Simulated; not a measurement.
# Energy along a hop: H_i in MgAl₂C₂

An H interstitial in MgAl₂C₂ (P3̄m1), in a supercell of 90 atoms with charge +1. A path for an H atom between two relaxed sites was found by the nudged elastic band method with five images, the highest of which climbs to the saddle (PBEsol). Points are images; the line only guides the eye.

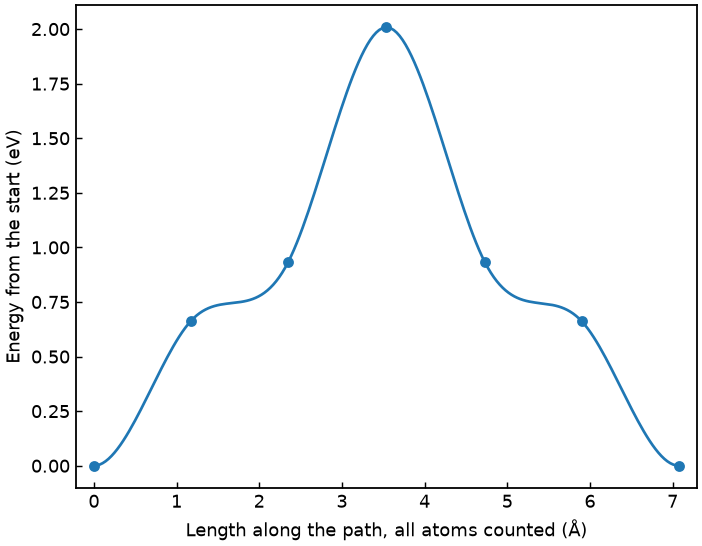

The barrier is 2.01 eV, the same both ways to within 0.01 eV. At the highest image the moving H atom is 1.52 Å from its nearest neighbour, a C atom, against 1.12 Å at the start. With an assumed attempt frequency of 10¹³ per second, that means practically no hops at 500 K. Charged cells stand in a uniform background. Whether MgAl₂C₂ takes this structure at room conditions isn't tested here.

Values given without a source come from calculations.

The run (nudged elastic band, PBEsol, Mg18Al36HC36, 91 atoms, charge +1, k-mesh 1×1×1, cutoff 420 eV) took 27 s on 1 × NVIDIA GB200 (shared by up to 2 runs) with 32 threads of Arm Neoverse V2, shared host.
